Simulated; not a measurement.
# Charge states of V_Cl(2) in AlCl₃

A Cl vacancy (V_Cl(2)) in AlCl₃ (C2/m), in a supercell of 96 atoms. The total energies were computed with PBEsol. The number in brackets tells inequivalent sites apart, in the order of the run's input. Zero on the horizontal axis is the valence edge.

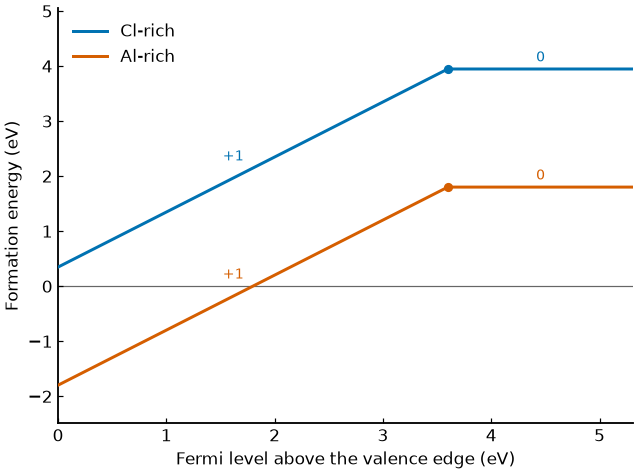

From the valence edge to the conduction edge the lowest charge state goes +1 → 0. The transition level is ε(+1/0) = 3.60 eV above the valence edge. Going from Cl-rich to Al-rich conditions lowers all formation energies by 2.15 eV and leaves the transition levels where they are. Under Al-rich conditions the energy falls below zero for some positions of the Fermi level, where the crystal would take up the defect by itself. Each limit is set by that element alone; where another compound of these elements is stable, the true range is narrower. Charge states from +1 to 0 were run. Charged states carry corrections for the periodic images and the potential's zero, of up to 0.18 eV. PBEsol gives a gap of 5.31 eV, probably less than the measured one, and it can misplace deep levels by an eV or more. The host's structure is taken as given; whether AlCl₃ has it at room conditions isn't tested.

Measured cost of this study's runs, whether or not they are used above, all on 4 threads of Arm Neoverse V1, shared host:

| run | level | formula | atoms | charge | k-mesh | cutoff | wall time |
| --- | --- | --- | --- | --- | --- | --- | --- |
| relaxation of atoms | PBEsol | Al24Cl71 | 95 | +1 | 1×1×1 | 420 eV | 2.1 min |
| relaxation of atoms | PBEsol, spin-polarised | Al24Cl71 | 95 | 0 | 1×1×1 | 420 eV | 5.6 min |
| relaxation of atoms | PBEsol | AlCl3 | 24 | 0 | 1×2×2 | 420 eV | 8.6 s |
| SCF, from a saved state | PBEsol | Al24Cl71 | 95 | +1 | 1×1×1 | 420 eV | 26 s |
| SCF, from a saved state | PBEsol, spin-polarised | Al24Cl71 | 95 | 0 | 1×1×1 | 420 eV | 99 s |
| SCF and fields at the nuclei, from a saved state | PBEsol, spin-polarised | Al24Cl71 | 95 | 0 | 1×1×1 | 420 eV | 61 s |
| SCF | PBEsol | AlCl3 | 24 | 0 | 1×2×2 | 420 eV | 6.5 s |
| SCF and bands | PBEsol | AlCl3 | 8 | 0 | 6×6×5 | 420 eV | 17 s |
| place-levels (post-processing) | PBEsol | Al24Cl71 | 95 | 0 | – | – | 0.29 s |

Each time is that of one step. Some steps read the files of earlier runs, which need not all be listed here.
